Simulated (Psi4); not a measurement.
**CAM-B3LYP/def2-TZVP (core potential) run of IBr (iodine monobromide)**

What is the energy change on altering one bond length of IBr (iodine monobromide) at CAM-B3LYP/def2-TZVP (core potential)? 

Program for the calculation: Psi4 1.11.

2 further runs of the same task are left out: 2 that didn't finish.

**What was measured.**

NIST CCCBDB quotes, for the gas: dipole moment 0.74 D.

The results are compared with them further down.

### 1 The molecule

IBr: 2 atoms, total charge 0, spin state singlet. As SMILES, `BrI`. The coordinates come from a PBE0-D4/def2-TZVP relaxation.

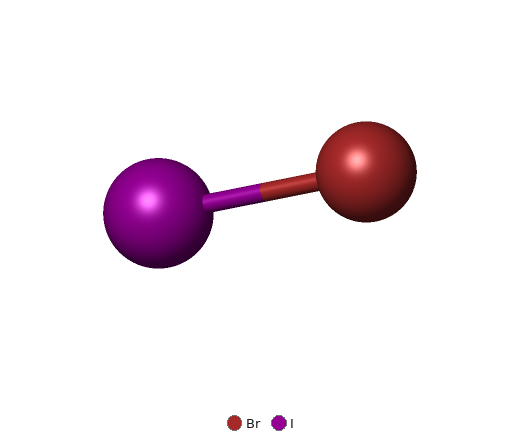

Viewed from a chosen angle; bromine red, iodine purple.

### 2 The energy at CAM-B3LYP/def2-TZVP (core potential)

The input, calc.in:

```
memory 2200 mb

molecule system {
  0 1
  Br     0.000000     0.000000    -0.002890
  I      0.000000     0.000000     2.460860
  units angstrom
  symmetry c1
  no_reorient
  no_com
}

set {
  basis                def2-TZVP
  puream               true
  e_convergence        1e-09
  d_convergence        1e-08
  scf_type             pk
  dft_radial_points    99
  dft_spherical_points 590
}

E, wfn = energy("cam-b3lyp", return_wfn=True)
```

Command:

```console
$ psi4 -n 1 calc.in calc.out
```

calc.out:

```text
[...]
    !!!  WARNING: ECP capability is in beta. Please check occupations closely.  !!!
[...]
  Running in c1 symmetry.
[...]
  Nuclear repulsion =  187.937111856418085
[...]
  Multiplicity = 1
[...]
  Nalpha       = 30
  Nbeta        = 30
[...]
    Number of basis functions: 98
[...]
   @RKS iter   1: -2871.60456855139591   -3.69398e+00   1.57383e-02 DIIS/ADIIS
[...]
   @RKS iter  11: -2871.99793637462699   -5.45697e-12   5.17004e-09 DIIS
[...]
    Orbital Energies [Eh]
    ---------------------
    Doubly Occupied:
       1A   -482.950535     2A    -62.592210     3A    -56.411046
       4A    -56.406289     5A    -56.406289     6A     -8.793759
       7A     -6.956337     8A     -6.627316     9A     -6.612505
      10A     -6.612505    11A     -4.986969    12A     -4.968692
      13A     -4.968692    14A     -2.743051    15A     -2.738937
      16A     -2.738937    17A     -2.727224    18A     -2.727222
      19A     -2.032823    20A     -2.027059    21A     -2.027059
      22A     -2.011687    23A     -2.011687    24A     -0.897636
      25A     -0.768202    26A     -0.457089    27A     -0.409769
      28A     -0.409769    29A     -0.327511    30A     -0.327511
[...]
  @RKS Final Energy: -2871.99793637462699
   => Energetics <=
    Nuclear Repulsion Energy =            187.9371118564180847
    One-Electron Energy =               -4474.3521863634578040
    Two-Electron Energy =                1502.1691467588041178
    DFT Exchange-Correlation Energy =     -87.7520086263908752
    Empirical Dispersion Energy =           0.0000000000000000
    VV10 Nonlocal Energy =                  0.0000000000000000
    Total Energy =                      -2871.9979363746265335
[...]
 Multipole Moments:
 ------------------------------------------------------------------------------------
     Multipole            Electronic (a.u.)      Nuclear  (a.u.)        Total (a.u.)
 ------------------------------------------------------------------------------------
 L = 1.  Multiply by 2.5417464519 to convert [e a0] to [Debye]
 Dipole X            :          0.0000000            0.0000000            0.0000000
 Dipole Y            :         -0.0000000            0.0000000           -0.0000000
 Dipole Z            :       -115.7611271          116.0676400            0.3065129
 Magnitude           :                                                    0.3065129
[...]
```

Wall time 12 s (1 thread of Intel Xeon Platinum 8259CL at 2.50GHz (Skylake/Cascade Lake), shared host); peak memory 0.74 GiB.

### 3 The distorted shape: energy and forces at CAM-B3LYP/def2-TZVP (core potential)

The input, bri.inp:

```
memory 2200 mb

molecule molecule1 {
  0 1
  Br     0.000000     0.000000    -2.959340
  I      0.000000     0.000000     2.460860
  symmetry c1
  no_reorient
  no_com
}

set {
  reference rks
  puream true
  e_convergence 1e-09
  d_convergence 1e-08
  scf_type pk
  dft_radial_points 99
  dft_spherical_points 590
}

e, wfn = gradient('cam-b3lyp/def2-TZVP', return_wfn=True)
oeprop(wfn, 'MULLIKEN_CHARGES', 'LOWDIN_CHARGES', 'MAYER_INDICES', title='CAM-B3LYP')
```

Command:

```console
$ psi4 -i bri.inp -o bri.out -n 1
```

bri.out:

```text
[...]
    !!!  WARNING: ECP capability is in beta. Please check occupations closely.  !!!
[...]
  Running in c1 symmetry.
[...]
  Nuclear repulsion =   85.426747968017779
[...]
  Multiplicity = 1
[...]
  Nalpha       = 30
  Nbeta        = 30
[...]
    Number of basis functions: 98
[...]
   @RKS iter   1: -2871.20021670692404   -3.75551e+00   1.69155e-02 ADIIS/DIIS
[...]
   @RKS iter  95: -2871.84328872198967   -1.13232e-10   9.04794e-09 DIIS
[...]
    Orbital Energies [Eh]
    ---------------------
    Doubly Occupied:
       1A   -482.942905     2A    -62.584407     3A    -56.403679
       4A    -56.398322     5A    -56.398322     6A     -8.785260
       7A     -6.973034     8A     -6.620057     9A     -6.603397
      10A     -6.603397    11A     -5.004491    12A     -4.984780
      13A     -4.984780    14A     -2.735165    15A     -2.730822
      16A     -2.730822    17A     -2.717781    18A     -2.717780
      19A     -2.049114    20A     -2.043606    21A     -2.043606
      22A     -2.027232    23A     -2.027232    24A     -0.837073
      25A     -0.798506    26A     -0.366081    27A     -0.366081
      28A     -0.364761    29A     -0.364761    30A     -0.331163
[...]
  @RKS Final Energy: -2871.84328872198967
   => Energetics <=
    Nuclear Repulsion Energy =             85.4267479680177786
    One-Electron Energy =               -4269.3536828002961556
    Two-Electron Energy =                1399.7441697295801077
    DFT Exchange-Correlation Energy =     -87.6605236192912400
    Empirical Dispersion Energy =           0.0000000000000000
    VV10 Nonlocal Energy =                  0.0000000000000000
    Total Energy =                      -2871.8432887219901204
[...]
 Multipole Moments:
 ------------------------------------------------------------------------------------
     Multipole            Electronic (a.u.)      Nuclear  (a.u.)        Total (a.u.)
 ------------------------------------------------------------------------------------
 L = 1.  Multiply by 2.5417464519 to convert [e a0] to [Debye]
 Dipole X            :          0.0000016            0.0000000            0.0000016
 Dipole Y            :         -0.0000020            0.0000000           -0.0000020
 Dipole Z            :         80.4318309          -79.4731881            0.9586428
 Magnitude           :                                                    0.9586428
[...]
  -Total Gradient:
     Atom            X                  Y                   Z
    ------   -----------------  -----------------  -----------------
       1       -0.000000032311     0.000000051500    -0.007127850776
       2        0.000000032312    -0.000000051500     0.007131246896
[...]
  Mulliken Charges: (a.u.)
   Center  Symbol    Alpha    Beta     Spin     Total
       1    BR    17.54695 17.54695  0.00000 -0.09389
       2     I    12.45305 12.45305  0.00000  0.09389
   Total alpha = 30.00000, Total beta = 30.00000, Total charge = -0.00000
  Lowdin Charges: (a.u.)
   Center  Symbol    Alpha    Beta     Spin     Total
       1    BR    17.54633 17.54633  0.00000 -0.09266
       2     I    12.45367 12.45367  0.00000  0.09266
  Total alpha = 30.00000, Total beta = 30.00000, Total charge =  0.00000
[...]
```

It took 56 s on 1 thread of Intel Xeon Platinum 8259CL at 2.50GHz (Skylake/Cascade Lake), shared host; peak memory 0.69 GiB.

### 4 Summary of results

At CAM-B3LYP/def2-TZVP (core potential):

| quantity | value |
| --- | --- |
| first shape: total energy | -2871.99794 Eh |
| first shape: dipole moment | 0.78 D |
| first shape: HOMO energy | -8.91 eV |
| first shape: LUMO energy | -2.49 eV |
| first shape: HOMO–LUMO gap | 6.42 eV |
| distorted shape: total energy | -2871.84329 Eh |
| distorted shape: dipole moment | 2.44 D |
| distorted shape: HOMO energy | -9.01 eV |
| distorted shape: LUMO energy | -7.06 eV |
| distorted shape: HOMO–LUMO gap | 1.95 eV |
| distorted shape: largest force on an atom | 0.367 eV/Å |
| energy change with the Br1–I2 bond stretched from 2.464 to 5.420 Å | 4.208 eV |

One bond (distorted shape) is far stretched, which a spin-restricted single reference describes badly; a broken-symmetry solution may lie lower. With the Br1–I2 bond stretched from 2.464 to 5.420 Å the energy rises by 4.21 eV (97 kcal/mol). The first shape isn't relaxed at this level, so the change isn't measured from a minimum. A restricted reference can't describe the breaking bond well at this length. The measured dipole moment is 0.74 D (NIST CCCBDB); the computed value is 0.04 D (5 %) too high.
